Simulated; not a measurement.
## Run report: Ba7Ti8O24, single-point calculation (part 1 of 2)

System: Ba7Ti8O24 (defect cell, 39 atoms in the cell).
Method: DFT PBE, scalar-relativistic, plane waves, PAW, spin-polarised.

The structure derives from an entry of the Crystallography Open Database.

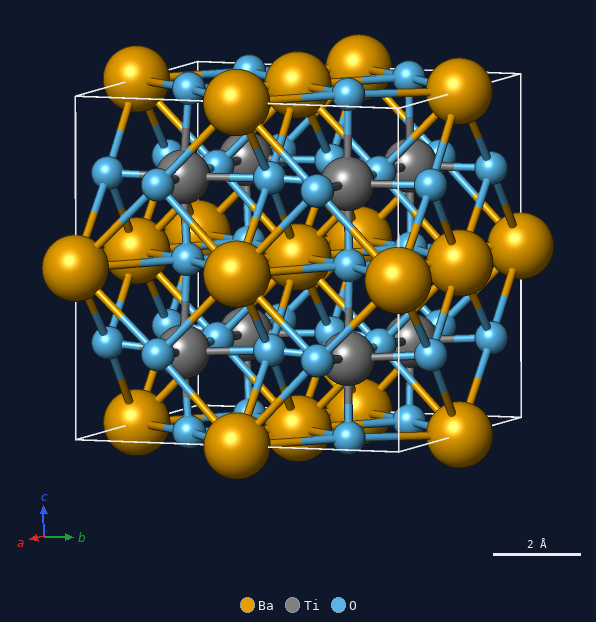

**Figure 1.** The structure (ball-and-stick view of the cell of the calculation, seen slightly off an axis). An atom can appear more than once, as a periodic image.

Input file:
```yaml
crystal:
  lattice:
    - [5.654733, 3.264762, 4.636787]
    - [-5.654733, 3.264762, 4.636787]
    - [0.0, -6.529523, 4.636787]
  atoms:
    - { symbol: Ba, position: [-0.0003999291, -0.0010014552, 0.4991459881] }
    - { symbol: Ba, position: [-0.00036139, 0.4988933907, -0.0006766983] }
    - { symbol: Ba, position: [0.0003350213, 0.4992170243, 0.499515621] }
    - { symbol: Ba, position: [0.4993935095, -0.0009872685, -0.0006647999] }
    - { symbol: Ba, position: [0.4997658636, -0.0002919557, 0.4994730131] }
    - { symbol: Ba, position: [0.4997092567, 0.4991622718, -6.806e-06] }
    - { symbol: Ba, position: [0.4993351811, 0.4987463014, 0.4990996723] }
    - { symbol: Ti, position: [0.2394455466, 0.2389955436, 0.2391994402] }
    - { symbol: Ti, position: [0.2387144238, 0.2382078226, 0.7498344642] }
    - { symbol: Ti, position: [0.2387029797, 0.7496434911, 0.2384918059] }
    - { symbol: Ti, position: [0.2379203529, 0.7480870801, 0.7483283113] }
    - { symbol: Ti, position: [0.7500725477, 0.2382141573, 0.2384593975] }
    - { symbol: Ti, position: [0.7485720245, 0.2373893568, 0.7483148502] }
    - { symbol: Ti, position: [0.7484998993, 0.7480472979, 0.2376736859] }
    - { symbol: Ti, position: [0.7465280641, 0.7460160312, 0.7463090411], spin: -0.01 }
    - { symbol: O, position: [0.2579827717, 0.2572403765, 0.0067411469], spin: 0.01 }
    - { symbol: O, position: [0.2544599241, 0.2537793164, 0.5096187734], spin: 0.02 }
    - { symbol: O, position: [0.2579072968, 0.751407856, 0.0067399553], spin: 0.02 }
    - { symbol: O, position: [0.2545339732, 0.7555345841, 0.5095603651], spin: 0.02 }
    - { symbol: O, position: [0.7520697902, 0.2572788685, 0.0067011516], spin: 0.02 }
    - { symbol: O, position: [0.756314136, 0.2538180201, 0.5095723502], spin: 0.02 }
    - { symbol: O, position: [0.7520433677, 0.7513050302, 0.0067336347], spin: 0.02 }
    - { symbol: O, position: [0.7558018326, 0.755167747, 0.509541613], spin: 0.02 }
    - { symbol: O, position: [0.007110281, 0.2572735425, 0.2576521124], spin: 0.01 }
    - { symbol: O, position: [0.0070552032, 0.2572528846, 0.751803147], spin: 0.02 }
    - { symbol: O, position: [0.0071152326, 0.7514069681, 0.2576368295], spin: 0.02 }
    - { symbol: O, position: [0.0071042971, 0.7512542786, 0.7516532972], spin: 0.02 }
    - { symbol: O, position: [0.5099916018, 0.2537732741, 0.2541891884], spin: 0.02 }
    - { symbol: O, position: [0.5099276392, 0.2537953818, 0.7559268525], spin: 0.02 }
    - { symbol: O, position: [0.50996605, 0.7555444518, 0.2541441376], spin: 0.02 }
    - { symbol: O, position: [0.5098911789, 0.7551361118, 0.75553481], spin: 0.02 }
    - { symbol: O, position: [0.2580499106, 0.0063041679, 0.2576838564], spin: 0.01 }
    - { symbol: O, position: [0.257950971, 0.0063097921, 0.7517814681], spin: 0.02 }
    - { symbol: O, position: [0.254523843, 0.5091190252, 0.2541461142], spin: 0.02 }
    - { symbol: O, position: [0.254521385, 0.5091300966, 0.7559914374], spin: 0.02 }
    - { symbol: O, position: [0.7521383988, 0.0063472919, 0.2576025348], spin: 0.02 }
    - { symbol: O, position: [0.7520306019, 0.0063870741, 0.7516638663], spin: 0.02 }
    - { symbol: O, position: [0.7563265777, 0.5091615638, 0.2541907836], spin: 0.02 }
    - { symbol: O, position: [0.7558082027, 0.50914388, 0.7554646567], spin: 0.02 }
magnetization:
  spin_polarized: true
basis:
  ecutwfc: 420
  fft_grid_basis: typed
kpoints:
  mp_grid: { grid: [3, 3, 3] }
hamiltonian:
  xc: pbe
  pseudopotentials: { kind: paw }
scf:
  occupations: { method: gaussian, width: 0.05 }
  n_extra_bands: 15
output:
  forces: true
  stress: false
  eigenvalues: true
  bader: false
  write_density: false
  volumetric_format: npy
  populations: true
  band_densities:
    - { e_range: [-0.25, 0.25] }
    - { e_range: [-1.2, 0.0] }
    - { e_range: [0.0, 1.2] }
    - { e_range: [2.55, 3.35] }
  dos:
    e_range: [-30, 8]
    de: 0.02
    method: { smearing: { sigma: 0.03, scheme: gaussian } }
    projected: { site_lists: { Ba: [Ba], O: [O], Ti: [Ti] } }
checkpoint:
  read: start.run
  write: ck
  compress: false
  write_wavefunctions: false
  write_every: 100000
```

Launched with:
```bash
dft run input.yaml --threads 4 --pin off --max-ram 10240MiB --backend cpu --events-out ev --progress --plain --runs-dir out
```

Output:
```
Warning: the band count 170 (scf.n_extra_bands) hosts the net moment |M| = 0.4400 μB (N_el = 310) but caps the reachable moment at 2·n_bands − N_el = 30.0000 μB, below the 195 bands that the automatic rule leaves for it — a moment growing past the seed, or the majority channel's smearing tail, pins there with fewer empty majority states than that count leaves; raise or omit scf.n_extra_bands unless the cap is intended
Warning: checkpoint.read: spin seed differs: saved e519e8eb4c9e…, current 34472b75c017…; the loaded state replaces the seed-built initial guess (but the starting_ns of a DFT+U solve that opens without the state's occupation matrices), so the run may converge into the producing seed's basin, or, where the symmetry group that follows from this deck's starting moments and starting_ns does not hold the saved magnetisation, lose that magnetisation at its first build. Where atoms have moved since the state was saved, this difference can also decide whether moments are moved with them. A self-consistent run of this deck without the state starts from its starting moments and, under a DFT+U term, its starting_ns
scf.n_extra_bands = 15 over 155 filled bands (N_el = 310.0): the run solves 170 bands
Engine: dft, aarch64-unknown-linux-gnu
Pseudopotentials: kind: paw
Pseudopotential: Ba, paw, valence charge 10, recommended cutoff 420 eV (normal), Ba.paw
Pseudopotential: Ti, paw, valence charge 12, recommended cutoff 420 eV (normal), Ti.paw
Pseudopotential: O, paw, valence charge 6, recommended cutoff 420 eV (normal), O.paw
Functional definition: PBE
  parameter kappa = 0.804
  parameter beta = 0.06672455060314922
  exchange = pbe_x(kappa = kappa, mu = beta*pi^2/3)
  correlation = pbe_c(beta = beta)
Crystal: 39 atoms, lattice volume = 513.608 Å³
Basis set: ecut = 420 eV, 9993 PW (Γ), exchange–correlation on 108×108×108 points (8 copies of the dense FFT grid, shifted against one another)
Bands: 170, of which v1, the nominal top of the filled ones, is band 155 counted from 1 (154 counted from 0)
Symmetry: 1 space group operations
Space group: P1 (ITA 1), of the structure as read, at distance tolerance 8.0e-5 Å
Magnetic group: BNS 1.1 (UNI 1), of the structure as read, at distance tolerance 8.0e-5 Å
k-points: 14 of 27 (time reversal used)
Non-local potential: Ba, projectors of the file, l = 0: 3, l = 1: 2, l = 2: 2, l = 3: 2
Non-local potential: Ti, projectors of the file, l = 0: 3, l = 1: 2, l = 2: 3, l = 3: 1
Non-local potential: O, projectors of the file, l = 0: 2, l = 1: 2, l = 2: 1
PAW form: soft (Blöchl's): semilocal exchange-correlation on the pseudo side does not see the compensation charge
PAW one-centre angular grid: Ba, 194 points (default); XC on 64 Gauss nodes
PAW one-centre angular grid: Ti, 590 points (default); XC on 64 Gauss nodes
PAW one-centre angular grid: O, 110 points (default); XC on 64 Gauss nodes
Initial density: read from a saved state, or passed on in memory by an earlier SCF of this step, an earlier step, the calling program or the single point that the run made first
Stability of the state it starts from, as read at its close in the collinear treatment: not read negative (Ritz values of 1 − χ₀K, real part plus size of imaginary part, from 0.35 to 0.53, by its mixing steps under no symmetry); its run was given moments
Starting moments: Σ|m| = 0.46 μB on 25 of 39 sites; this step starts from the density that it was given
Initial wavefunctions: pseudopotential atomic-orbital guess
Functional: x = pbe(κ = 0.804, μ = 0.2195149727645171), c = pbe(β = 0.06672455060314922)
iter 1 solved again at ethr=1.04e-7 eV; its pass at ethr=3.10e-3 eV (dr2=3.21e-4 eV) is discarded
SCF iter   1: F=—  HF=-75318.753123 eV  |F-HF|=—  |Δ(HF+E_count)|=         —  Δρ=5.46e-7 (↑5.12e-7 ↓5.46e-7)  dr2=4.03e-9  dr2_m=1.47e-10  M=0.476 μB ∫|m|=0.608 μB  β_m=0.30  ethr=1.04e-7  ⟨swp⟩=4.6  Hψ=35760  notcnv=0
eigensolver tolerance schedule: the retry pair's looser diagonalisation over-reported the residual by 79715.05 of it (diagonalisation noise at an unbounded share of the residual, at the tolerance the schedule requests for it); recorded, not acted on — ethr = c·dr2/N_el stays at c = 1.0e-1
preconditioner: auto → Kerker (q_TF=auto, 2.508 Å⁻¹)  [metal: Δε(μ)=0.016 eV  Ē_g=10.481 eV  σ=0.050 eV  W_gap=0.18  n_scr=146 (ndim 8)  ℏωp=25.7 eV  f_vac=0.033  D(μ)=20.74/eV (n_scr^D=170)]
spin=Collinear: Kerker preconditioning applied to the charge; magnetization (m = ρ↑ − ρ↓) channel mixes plain (no charge-response kernel on spin).
SCF iter   2: F=—  HF=-75318.753935 eV  |F-HF|=—  |Δ(HF+E_count)|=   8.12e-4  Δρ=2.82e-7 (↑2.76e-7 ↓2.82e-7)  dr2=2.00e-9  dr2_m=1.50e-10  M=0.476 μB ∫|m|=0.608 μB  β_m=0.29  ethr=1.30e-12  ⟨swp⟩=10.3  Hψ=27561  notcnv=0
SCF iter   3: F=-75318.753935 eV  HF=-75318.753935 eV  |F-HF|=8.88e-10  |Δ(HF+E_count)|=  5.82e-11  Δρ=2.31e-7 (↑2.31e-7 ↓1.98e-7)  dr2=1.50e-9  dr2_m=1.17e-10  M=0.476 μB ∫|m|=0.608 μB  ethr=1.00e-12  ⟨swp⟩=1.0  Hψ=9648  notcnv=0
SCF 1 converged in 3 iterations: F = -75318.753935 eV  dr2 = 1.50e-9
  greatest PAW one-centre occupation: 0.999 electrons in one spin orbital (limit 2), on the Ti atom at site 14 (counted from 0), in its partial waves of l = 0
NSCF: frozen V_eff on 14 k-points
SCF converged after 3 iterations
Magnetization: 0.4762 μB (155.2381 up, 154.7619 down)
Absolute magnetization: 0.6079 μB (∫|ρ↑−ρ↓|, with the PAW one-centre terms)
Spin contamination: 0.0013 ħ² per cell (⟨S²⟩ above its minimum at these occupations)
Per-site moments (μB) at R_I (Å): [(-0.00010201704833479813, 1.1410519256134557), (-9.950131536646997e-5, 1.1411797874498921), (-6.303537149586626e-5, 1.1318637308798927), (-0.00010469673517918934, 1.1411728841837117), (-5.735833799789249e-5, 1.131148523166374), (-6.039754313734866e-5, 1.1314914995938559), (-5.573356330785923e-5, 1.1460439461390077), (-0.0031326851550795235, 0.7719627625903073), (-0.004056547643058487, 0.76769213710824), (-0.004026356278332664, 0.7674793652488658), (-0.004758926553308972, 0.7625830646525917), (-0.004096595745559146, 0.7680238188396133), (-0.004841514240674935, 0.7632101649003247), (-0.004803714587677972, 0.7630045939117712), (-0.005156405916437977, 0.7827266177023882), (0.012184394791275652, 0.7723797222991642), (0.018042936580679524, 0.796625338376117), (0.017825142963867675, 0.7680352016011284), (0.02057011736024815, 0.7908306190256069), (0.01823860968634255, 0.7680238188396133), (0.021115490181313656, 0.7907346185104219), (0.02426954050092412, 0.7630045939117712), (0.021735322082919756, 0.7831666766738414), (0.01207204404099372, 0.7719627625903073), (0.017853474856311325, 0.76769213710824), (0.017659687041218758, 0.7674793652488658), (0.02373715226417646, 0.7625830646525917), (0.017829392628648678, 0.7961763479302301), (0.020610685901055848, 0.790393886189804), (0.020300252395429833, 0.7900328454705531), (0.021294555390530434, 0.7827266177023882), (0.012372828719040593, 0.7732220036619938), (0.01820156544504118, 0.768528207413413), (0.01837716663317333, 0.7976736588269122), (0.021086577662365602, 0.7914711302792322), (0.018452275760747705, 0.7684033902405225), (0.024712921900355428, 0.7632101649003247), (0.021346871862640268, 0.791234085808544), (0.022173255826085023, 0.783513361358315)]
Free energy (F): -75318.753935 eV
Harris-Foulkes:  -75318.753935 eV  (|F-HF|=8.88e-10)
Internal energy: -75318.728009 eV  (E = F + TS)
E sigma→0 (E₀):  -75318.740972 eV
Entropy (-TS):   -0.025925 eV (-0.665 meV/atom)
Fermi energy:    9.018021 eV
--- Per-component energies (eV) ---
  E_band       = -1436.625588
  E_kinetic    = 7582.734982
  E_local      = -17993.771786  (includes V_loc(G=0)·N_el)
  E_nonlocal   = 1574.548794
  E_hartree    = 7029.980302
  E_xc         = -3756.306742
  E_vxc        = -4223.250754  (∫ρ·V_xc dr)
  E_paw        = -48730.816013  (= ΣΔE_a)
  E_vpaw       = -2436.904478  (= ΣTr[D̂ρ^β])
  E_aug_tail   = 0.058780  (compensation charges beyond the density's cutoff)
  E_ewald      = -21025.156327
  E_smearing   = -0.025925  (= −TS)
  E_closure    = -0.000000  (closes the sum)
  Σ components = -75318.753935   (vs F -75318.753935, Δ=0.00e0)
```

A run of the calculation behind this (39 atoms in its input, 3 SCF iterations) took 5.4 min (wall time) on 4 threads of Arm Neoverse V2, with a peak memory of 3.1 GiB. The machine was shared, and the program was a development build.
